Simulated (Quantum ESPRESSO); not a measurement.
# LiBr (Fm-3m): potentials for phonons, part 2 of 3

Wanted: the same phonon run on LiBr (Fm-3m) at several levels.

Quantum ESPRESSO 7.5; DFT LDA, scalar-relativistic, plane waves, PseudoDojo norm-conserving pseudopotentials.

So far. Step 2 (A first look): A gap of 4.6 eV opens on this mesh, so the crystal is taken as an insulator; the start stands at -3.0 GPa. Step 5 (Ground state): The cell stands at -0.004 GPa, close enough for phonons.

**6. Zone-centre response**

At q = 0 one unit cell holds all displacements; symmetry groups them into irreducible representations that are solved one by one. The response to a field gives ε∞ and the Born charges, which polar modes need.

ph.in

```
phonons
&INPUTPH
  prefix = 'x'
  outdir = './tmp'
  fildyn = 'g.dyn'
  tr2_ph = 1.0d-18
  epsil  = .true.
/
0.000000000000 0.000000000000 0.000000000000
```

Command:

```
> OMP_NUM_THREADS=1 mpirun -n 4 ph.x -nk 4 -in ph.in > ph.out
```

Log:

```text
[banners, grids, parts of the stress and lines that vanish by symmetry left out]
[banner, memory and clock lines left out]
Program PHONON v.7.5

     ./tmp/x.save/

     IMPORTANT: XC functional enforced from input :
     Exchange-correlation= PW
                           (   1   4   0   0   0   0   0)
     Any further DFT definition will be discarded
     Please, verify this is what you really want

     G-vector sticks info

     Reading collected, re-writing distributed wavefunctions in ./tmp/

     Number and degeneracy of irreps per q-point
       N         xq(1)         xq(2)         xq(3)   N irreps
       1   0.000000000   0.000000000   0.000000000       2
        3   3

     Calculation of q =    0.0000000   0.0000000   0.0000000

     phonons

     bravais-lattice index     =            0
     lattice parameter (alat)  =       7.0849  a.u.
     unit-cell volume          =     251.4654 (a.u.)^3
     number of atoms/cell      =            2
     number of atomic types    =            2
     kinetic-energy cut-off    =      66.0000  Ry
     charge density cut-off    =     264.0000  Ry
     convergence threshold     =      1.0E-18
     beta                      =       0.7000
     number of iterations used =            4
     Exchange-correlation= PW
                           (   1   4   0   0   0   0   0)

     celldm(1)=    7.08486  celldm(2)=    0.00000  celldm(3)=    0.00000
     celldm(4)=    0.00000  celldm(5)=    0.00000  celldm(6)=    0.00000

     crystal axes: (cart. coord. in units of alat)
               a(1) = (  0.0000  0.7071  0.7071 )
               a(2) = (  0.7071  0.0000  0.7071 )
               a(3) = (  0.7071  0.7071  0.0000 )

     reciprocal axes: (cart. coord. in units 2 pi/alat)
               b(1) = ( -0.7071  0.7071  0.7071 )
               b(2) = (  0.7071 -0.7071  0.7071 )
               b(3) = (  0.7071  0.7071 -0.7071 )

     Atoms inside the unit cell:

     Cartesian axes

     site n.  atom      mass           positions (alat units)
        1  Li      6.9400   tau(    1) = (    0.00000    0.00000    0.00000  )
        2  Br     79.9040   tau(    2) = (    0.70711    0.70711    0.70711  )

     Computing dynamical matrix for
                    q = (   0.0000000   0.0000000   0.0000000 )

     49 Sym.Ops. (with q -> -q+G )

     G cutoff =  335.6652  (  18149 G-vectors)     FFT grid: ( 40, 40, 40)
     number of k points=    16
                       cart. coord. in units 2pi/alat
        k(    1) = (   0.0000000   0.0000000   0.0000000), wk =   0.0092593
        k(    2) = (   0.1178511   0.1178511  -0.1178511), wk =   0.0740741
        k(    3) = (   0.2357023   0.2357023  -0.2357023), wk =   0.0740741
        [... further k-points left out ...]

     PseudoPot. # 1 for Li read from file:
     ./pseudo/Li.upf
     Pseudo is Norm-conserving, Zval =  3.0
     Using radial grid of 1944 points,  4 beta functions with:
                l(1) =   0
                l(2) =   0
                l(3) =   1
                l(4) =   1

     PseudoPot. # 2 for Br read from file:
     ./pseudo/Br.upf
     Pseudo is Norm-conserving + core correction, Zval =  7.0
     Using radial grid of 1084 points,  6 beta functions with:
                l(1) =   0
                l(2) =   0
                l(3) =   1
                l(4) =   1
                l(5) =   2
                l(6) =   2

     Mode symmetry, O_h (m-3m)  point group:

     Electric field:
     Dielectric constant
     Born effective charges as d Force / d E

     Atomic displacements:
     There are    2 irreducible representations

     Representation     1      3 modes -  To be done

     Representation     2      3 modes -  To be done

     Alpha used in Ewald sum =   2.7000

     Electric Fields Calculation

      iter #   1   av.it.:   6.2
      thresh= 1.000E-02 alpha_mix =  0.700 |ddv_scf|^2 =  1.717E-07

      iter #   2   av.it.:  10.6
      thresh= 4.144E-05 alpha_mix =  0.700 |ddv_scf|^2 =  1.152E-08

      iter #   3   av.it.:  10.6
      thresh= 1.073E-05 alpha_mix =  0.700 |ddv_scf|^2 =  6.621E-11

      iter #   4   av.it.:  10.9
      thresh= 8.137E-07 alpha_mix =  0.700 |ddv_scf|^2 =  6.098E-13

      iter #   5   av.it.:  10.7
      thresh= 7.809E-08 alpha_mix =  0.700 |ddv_scf|^2 =  2.704E-15

      iter #   6   av.it.:  11.1
      thresh= 5.200E-09 alpha_mix =  0.700 |ddv_scf|^2 =  1.938E-17

      iter #   7   av.it.:  11.4
      thresh= 4.403E-10 alpha_mix =  0.700 |ddv_scf|^2 =  4.747E-20

     End of electric fields calculation

          Dielectric constant in cartesian axis

          (       3.741170725       0.000000000       0.000000000 )
          (       0.000000000       3.741170725       0.000000000 )
          (       0.000000000       0.000000000       3.741170725 )

          Effective charges (d Force / dE) in cartesian axis without acoustic sum rule applied (asr)

           atom    1  Li    Mean Z*:        1.21366
      Ex  (        1.21366       -0.00000       -0.00000 )
      Ey  (       -0.00000        1.21366       -0.00000 )
      Ez  (       -0.00000       -0.00000        1.21366 )
           atom    2  Br    Mean Z*:       -1.22968
      Ex  (       -1.22968        0.00000        0.00000 )
      Ey  (        0.00000       -1.22968        0.00000 )
      Ez  (        0.00000        0.00000       -1.22968 )

          Effective charges Sum: Mean:       -0.01602
             -0.01602        0.00000       -0.00000
              0.00000       -0.01602        0.00000
              0.00000        0.00000       -0.01602

          Effective charges (d Force / dE) in cartesian axis with asr applied:
           atom    1  Li    Mean Z*:        1.22167
      E*x (        1.22167       -0.00000       -0.00000 )
      E*y (       -0.00000        1.22167       -0.00000 )
      E*z (       -0.00000       -0.00000        1.22167 )
           atom    2  Br    Mean Z*:       -1.22167
      E*x (       -1.22167        0.00000        0.00000 )
      E*y (        0.00000       -1.22167        0.00000 )
      E*z (        0.00000        0.00000       -1.22167 )

     Representation #   1 modes #   1   2   3

     Self-consistent Calculation

      iter #   1   av.it.:   6.4
      thresh= 1.000E-02 alpha_mix =  0.700 |ddv_scf|^2 =  1.387E-07

      iter #   2   av.it.:  11.4
      thresh= 3.724E-05 alpha_mix =  0.700 |ddv_scf|^2 =  7.085E-09

      iter #   3   av.it.:  11.3
      thresh= 8.417E-06 alpha_mix =  0.700 |ddv_scf|^2 =  1.802E-10

      iter #   4   av.it.:  11.1
      thresh= 1.342E-06 alpha_mix =  0.700 |ddv_scf|^2 =  2.821E-13

      iter #   5   av.it.:  11.5
      thresh= 5.312E-08 alpha_mix =  0.700 |ddv_scf|^2 =  1.481E-15

      iter #   6   av.it.:  11.1
      thresh= 3.849E-09 alpha_mix =  0.700 |ddv_scf|^2 =  1.871E-17

      iter #   7   av.it.:  11.5
      thresh= 4.325E-10 alpha_mix =  0.700 |ddv_scf|^2 =  5.554E-20

     End of self-consistent calculation

     Convergence has been achieved

     Representation #   2 modes #   4   5   6

     Self-consistent Calculation

      iter #   1   av.it.:   5.7
      thresh= 1.000E-02 alpha_mix =  0.700 |ddv_scf|^2 =  8.680E-08

      iter #   2   av.it.:  11.4
      thresh= 2.946E-05 alpha_mix =  0.700 |ddv_scf|^2 =  2.511E-09

      iter #   3   av.it.:  11.9
      thresh= 5.011E-06 alpha_mix =  0.700 |ddv_scf|^2 =  1.420E-10

      iter #   4   av.it.:  11.8
      thresh= 1.192E-06 alpha_mix =  0.700 |ddv_scf|^2 =  1.014E-12

      iter #   5   av.it.:  11.9
      thresh= 1.007E-07 alpha_mix =  0.700 |ddv_scf|^2 =  4.391E-15

      iter #   6   av.it.:  11.4
      thresh= 6.626E-09 alpha_mix =  0.700 |ddv_scf|^2 =  8.159E-18

      iter #   7   av.it.:  11.6
      thresh= 2.856E-10 alpha_mix =  0.700 |ddv_scf|^2 =  1.236E-19

     End of self-consistent calculation

     Convergence has been achieved

     Number of q in the star =    1
     List of q in the star:
          1   0.000000000   0.000000000   0.000000000

          Dielectric constant in cartesian axis

          (       3.741170725       0.000000000       0.000000000 )
          (       0.000000000       3.741170725       0.000000000 )
          (       0.000000000       0.000000000       3.741170725 )

          Effective charges (d Force / dE) in cartesian axis without acoustic sum rule applied (asr)

           atom    1  Li    Mean Z*:        1.21366
      Ex  (        1.21366       -0.00000       -0.00000 )
      Ey  (       -0.00000        1.21366       -0.00000 )
      Ez  (       -0.00000       -0.00000        1.21366 )
           atom    2  Br    Mean Z*:       -1.22968
      Ex  (       -1.22968        0.00000        0.00000 )
      Ey  (        0.00000       -1.22968        0.00000 )
      Ez  (        0.00000        0.00000       -1.22968 )

          Effective charges Sum: Mean:       -0.01602
             -0.01602        0.00000       -0.00000
              0.00000       -0.01602        0.00000
              0.00000        0.00000       -0.01602

          Effective charges (d Force / dE) in cartesian axis with asr applied:
           atom    1  Li    Mean Z*:        1.22167
      E*x (        1.22167       -0.00000       -0.00000 )
      E*y (       -0.00000        1.22167       -0.00000 )
      E*z (       -0.00000       -0.00000        1.22167 )
           atom    2  Br    Mean Z*:       -1.22167
      E*x (       -1.22167        0.00000        0.00000 )
      E*y (        0.00000       -1.22167        0.00000 )
      E*z (        0.00000        0.00000       -1.22167 )

     Diagonalizing the dynamical matrix

     q = (    0.000000000   0.000000000   0.000000000 )

 **************************************************************************
     freq (    1) =       0.016765 [THz] =       0.559219 [cm-1]
     freq (    2) =       0.016765 [THz] =       0.559219 [cm-1]
     freq (    3) =       0.016765 [THz] =       0.559219 [cm-1]
     freq (    4) =       5.959524 [THz] =     198.788339 [cm-1]
     freq (    5) =       5.959524 [THz] =     198.788339 [cm-1]
     freq (    6) =       5.959524 [THz] =     198.788339 [cm-1]
 **************************************************************************

     Mode symmetry, O_h (m-3m)  point group:

     freq (   1-   3) =          0.6  [cm-1]   --> T_1u G_15  G_4- I
     freq (   4-   6) =        198.8  [cm-1]   --> T_1u G_15  G_4- I
```

Elapsed: 20 s, on 4 MPI ranks of Arm Neoverse V2, shared host.

Numbers from this step:

```yaml
miss_of_the_charge_sum_rule: 0.01602 e
largest_acoustic_frequency_at_the_zone_centre_before_the_sum_rule: 0.56 cm⁻¹
highest_optical_zone_centre_mode_no_lo_to_term: 198.8 cm⁻¹
lowest_optical_zone_centre_mode: 198.8 cm⁻¹
mean_high_frequency_dielectric_constant: 3.741
largest_born_charge_in_size_third_of_the_trace: 1.230 e
```

Born charge (rows field, columns displacement), before the sum rule (e), principal values of the symmetric part by kind of site:

```csv
atom,atoms with these values,low,middle,high,mean
Li1,1,1.21,1.21,1.21,1.21
Br2,1,-1.23,-1.23,-1.23,-1.23
```

In full for Li1:

```
1.21 0.00 0.00
0.00 1.21 0.00
0.00 0.00 1.21
```

High-frequency dielectric tensor:

```
3.74 0.00 0.00
0.00 3.74 0.00
0.00 0.00 3.74
```

The acoustic modes at Γ come out as far as 0.6 cm⁻¹ from zero, where they should vanish, a small numerical error; the Born charges miss their sum rule by 0.016 e, which is good.

**7. Modes with the sum rule**

A rigid shift of the crystal must cost nothing, but grids and finite bases break this; the acoustic sum rule is imposed before the matrix is diagonalised again. With Born charges the intensities follow, and the static dielectric tensor.

dynmat.in

```
&INPUT
  fildyn = 'g.dyn'
  asr    = 'simple'
  fileig = 'dynmat.eig'
  lperm  = .true.
/
```

Command:

```
> dynmat.x -in dynmat.in > dynmat.out
```

Log:

```text
[banner, memory and clock lines left out]
Program DYNMAT v.7.5

     Reading Dynamical Matrix from file g.dyn
     ...Force constants read
     ...epsilon and Z* read
     A direction for q was not specified:TO-LO splitting will be absent

     Polarizability (A^3 units)
     multiply by 0.522542 for Clausius-Mossotti correction
         8.128451    0.000000    0.000000
         0.000000    8.128451    0.000000
         0.000000    0.000000    8.128451

     IR activities are in (D/A)^2/amu units

# mode   [cm-1]    [THz]      IR
    1     -0.00   -0.0000    0.0000
    2     -0.00   -0.0000    0.0000
    3      0.00    0.0000    0.0000
    4    198.77    5.9590    5.3925
    5    198.77    5.9590    5.3925
    6    198.77    5.9590    5.3925

Electronic dielectric permittivity tensor (relative, adimensional)
         3.741171    0.000000    0.000000
         0.000000    3.741171    0.000000
         0.000000    0.000000    3.741171

 ... with zone-center polar mode contributions
        11.552974   -0.000000    0.000000
        -0.000000   11.552974    0.000000
         0.000000    0.000000   11.552974
```

Run time: 0.48 s. Hardware: 1 thread.

Read from the output:

| Item | Value |
| --- | --- |
| mean static dielectric constant | 11.55 |

Unit eigenvectors of the mass-weighted matrix after the sum rule; no LO-TO term. The modes at Γ (shares of kinetic energy by element, %):

```
mode  frequency (cm⁻¹)  symmetry  Li %  Br %
   1               0.0  acoustic     8    92
   2               0.0  acoustic     8    92
   3               0.0  acoustic     8    92
   4             198.8       T1u    92     8
   5             198.8       T1u    92     8
   6             198.8       T1u    92     8
```

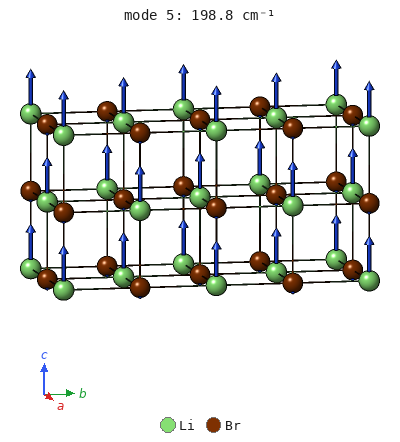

Displacement patterns of mode 5 at Γ; arrows are exaggerated. 1×2×1 conventional cells are drawn. Some periodic images of atoms are drawn too.

Degenerate modes summed, no LO-TO term. Lines of the infrared spectrum (strongest = 100):

```
position (cm⁻¹)  lines merged  label  IR intensity, relative
            199             3    T1u                     100
```

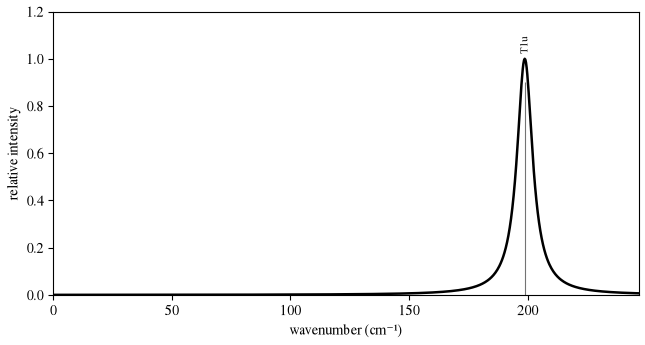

The infrared spectrum, broadened with Lorentzians of width 8 cm⁻¹; bars mark the lines.

Static dielectric tensor (ions relaxed, fixed cell):

```
11.55  0.00  0.00
 0.00 11.55  0.00
 0.00  0.00 11.55
```

The rule moves no optical mode by more than 0.1 cm⁻¹.

**8. Modes along a direction of q (1 0 0)**

A longitudinal polar mode sets up a macroscopic field that stiffens it; the term hangs on the direction from which q goes to zero.

dynmat.in

```
&INPUT
  fildyn = 'g.dyn'
  asr    = 'simple'
  fileig = 'dynmat.eig'
  q(1)   = 1.0
  q(2)   = 0.0
  q(3)   = 0.0
/
```

Command:

```
> dynmat.x -in dynmat.in > dynmat.out
```

Log:

```text
[banner, memory and clock lines left out]
Program DYNMAT v.7.5

     Reading Dynamical Matrix from file g.dyn
     ...Force constants read
     ...epsilon and Z* read

     Polarizability (A^3 units)
     multiply by 0.522542 for Clausius-Mossotti correction
         8.128451    0.000000    0.000000
         0.000000    8.128451    0.000000
         0.000000    0.000000    8.128451

     IR activities are in (D/A)^2/amu units

# mode   [cm-1]    [THz]      IR
    1     -0.00   -0.0000    0.0000
    2     -0.00   -0.0000    0.0000
    3      0.00    0.0000    0.0000
    4    198.77    5.9590    5.3925
    5    198.77    5.9590    5.3925
    6    349.30   10.4717    5.3925
```

Run time: 0.47 s. Hardware: 1 thread.

Read from the output:

| Property | Result |
| --- | --- |
| highest mode moved by the LO-TO term | 349.3 cm⁻¹ |

Zone-centre frequencies as printed; negative means imaginary. Modes:

| mode | frequency (cm⁻¹) |
| --- | --- |
| 1 | 0 |
| 2 | 0 |
| 3 | 0 |
| 4 | 198.8 |
| 5 | 198.8 |
| 6 | 349.3 |

The field moves one mode, from 199 to 349 cm⁻¹; the others stay.

**9. Relaxation, LDA, GBRV ultrasoft**

The potential files change with the level, under the same file names as before.

This step: DFT LDA, scalar-relativistic, plane waves, GBRV ultrasoft pseudopotentials (Quantum ESPRESSO 7.5).

relax.in

```
&CONTROL
  calculation   = 'vc-relax'
  prefix        = 'x'
  outdir        = './tmp'
  pseudo_dir    = './pseudo'
  tprnfor       = .true.
  tstress       = .true.
  forc_conv_thr = 2.0d-05
  etot_conv_thr = 1.0d-07
  nstep         = 40
/
&SYSTEM
  ibrav       = 0
  nat         = 2
  ntyp        = 2
  ecutwfc     = 45.0
  ecutrho     = 270.0
  occupations = 'fixed'
  nbnd        = 7
/
&ELECTRONS
  conv_thr         = 1.0d-11
  mixing_beta      = 0.7
  electron_maxstep = 100
/
&IONS
/
&CELL
  press_conv_thr = 0.2
/
ATOMIC_SPECIES
 Li      6.9400  Li.upf
 Br     79.9040  Br.upf
CELL_PARAMETERS angstrom
     0.000000000    2.651045574    2.651045574
     2.651045574    0.000000000    2.651045574
     2.651045574    2.651045574    0.000000000
ATOMIC_POSITIONS crystal
 Li     0.000000000   0.000000000   0.000000000
 Br     0.500000000   0.500000000   0.500000000
K_POINTS automatic
 6 6 6 0 0 0
```

Command:

```
> OMP_NUM_THREADS=1 mpirun -n 4 pw.x -nk 4 -in relax.in > relax.out
```

Log:

```text
[banners, grids, parts of the stress and lines that vanish by symmetry left out]
[banner, memory and clock lines left out]
Program PWSCF v.7.5

[...]
kinetic-energy cutoff     =      45.0000  Ry
     charge density cutoff     =     270.0000  Ry
     scf convergence threshold =      1.0E-11
[...]
energy convergence thresh.=      1.0E-07
     force convergence thresh. =      2.0E-05
     press convergence thresh. =      2.0E-01
     Exchange-correlation=  SLA  PZ   NOGX NOGC
                           (   1   1   0   0   0   0   0)
[...]
48 Sym. Ops., with inversion, found
[...]
number of k points=    16
[...]
End of self-consistent calculation
[...]
highest occupied, lowest unoccupied level (ev):     2.7631    7.9330
!    total energy              =     -61.08804675 Ry
[...]
convergence has been achieved in   8 iterations
[...]
charge density cutoff     =     270.0000  Ry
     scf convergence threshold =      1.0E-13
[...]
press convergence thresh. =      2.0E-01
     Exchange-correlation=  SLA  PZ   NOGX NOGC
                           (   1   1   0   0   0   0   0)
[...]
48 Sym. Ops., with inversion, found
[...]
number of k points=    16
[...]
c_bands:  1 eigenvalues not converged
[...]
End of self-consistent calculation
[...]
highest occupied, lowest unoccupied level (ev):     2.7168    7.8621
!    total energy              =     -61.08805731 Ry
[...]
convergence has been achieved in  10 iterations
[...]
atom    1 type  1   force =     0.00000000   -0.00000000   -0.00000000
     atom    2 type  2   force =     0.00000000    0.00000000   -0.00000000
     Total force =     0.000000     Total SCF correction =     0.000000
[...]
total   stress  (Ry/bohr**3)                   (kbar)     P=        0.01
[...]
XML data file, charge density, pseudopotentials, collected wavefunctions
```

The job ended after 5.6 s (4 MPI ranks).

Relaxation path:

```csv
step,energy less that of the first step (eV),largest force (eV/Å),pressure (GPa),volume (Å³)
1,0.0000,0.0000,0.16,37.26
2,0.0000,0.0000,0.13,37.29
3,-0.0001,0.0000,0.10,37.33
4,-0.0001,0.0000,0.06,37.38
5,-0.0001,0.0000,0.00,37.44
6,-0.0001,0.0000,0.00,37.44
7,-0.0001,0.0000,0.00,37.44
```

```csv
"conventional cell, symmetrised",before,after,change
a (Å),5.302,5.310,+0.2 %
b (Å),5.302,5.310,+0.2 %
c (Å),5.302,5.310,+0.2 %
volume (Å³/atom),18.63,18.72,+0.5 %
```

Final coordinates:

```xyz
2
Lattice="0.0000 2.6552 2.6552 2.6552 0.0000 2.6552 2.6552 2.6552 0.0000" Properties=species:S:1:pos:R:3 pbc="T T T"
Li    0.0000    0.0000    0.0000
Br    2.6552    2.6552    2.6552
```

Numbers from this step:

```
volume per atom   : 18.72 Å³
pressure          : 0.001 GPa
gap on the k-mesh : 5.145 eV
```

The volume changes by +0.5 % from the cell with which this run began.

**10. Ground state, LDA, GBRV ultrasoft**

scf.in

```
&CONTROL
  calculation = 'scf'
  prefix      = 'x'
  outdir      = './tmp'
  pseudo_dir  = './pseudo'
  tprnfor     = .true.
  tstress     = .true.
/
&SYSTEM
  ibrav       = 0
  nat         = 2
  ntyp        = 2
  ecutwfc     = 45.0
  ecutrho     = 270.0
  occupations = 'fixed'
  nbnd        = 7
/
&ELECTRONS
  conv_thr         = 1.0d-12
  mixing_beta      = 0.7
  electron_maxstep = 100
/
ATOMIC_SPECIES
 Li      6.9400  Li.upf
 Br     79.9040  Br.upf
CELL_PARAMETERS angstrom
     0.000000000    2.655204191    2.655204191
     2.655204191    0.000000000    2.655204191
     2.655204191    2.655204191    0.000000000
ATOMIC_POSITIONS crystal
 Li     0.000000000   0.000000000   0.000000000
 Br     0.500000000   0.500000000   0.500000000
K_POINTS automatic
 6 6 6 0 0 0
```

Command:

```
> OMP_NUM_THREADS=1 mpirun -n 4 pw.x -nk 4 -in scf.in > scf.out
```

Log:

```text
[banners, grids, parts of the stress and lines that vanish by symmetry left out]
[banner, memory and clock lines left out]
Program PWSCF v.7.5

[...]
kinetic-energy cutoff     =      45.0000  Ry
     charge density cutoff     =     270.0000  Ry
     scf convergence threshold =      1.0E-12
[...]
Exchange-correlation=  SLA  PZ   NOGX NOGC
                           (   1   1   0   0   0   0   0)
[...]
48 Sym. Ops., with inversion, found
[...]
number of k points=    16
[...]
End of self-consistent calculation
[...]
highest occupied, lowest unoccupied level (ev):     2.7168    7.8621
!    total energy              =     -61.08805731 Ry
[...]
convergence has been achieved in  10 iterations
[...]
atom    1 type  1   force =    -0.00000000    0.00000000    0.00000000
     atom    2 type  2   force =     0.00000000   -0.00000000   -0.00000000
     Total force =     0.000000     Total SCF correction =     0.000000
[...]
total   stress  (Ry/bohr**3)                   (kbar)     P=        0.01
[...]
XML data file, charge density, pseudopotentials, collected wavefunctions
```

It took 1.8 s on 4 MPI ranks.

(Continued in part 3 of 3.)

[Host names and launcher messages were left out of these logs when they were recorded.]

[Logs are printed without paths, hosts, clocks, repeated set-up lines and the standing remarks that a program may print on its own settings, such as how far it seeks lower states.]

[Hosts, paths, dates, database ids (printed as entryN), source tags and the programs' standing remarks are cut or masked in the printed files.]
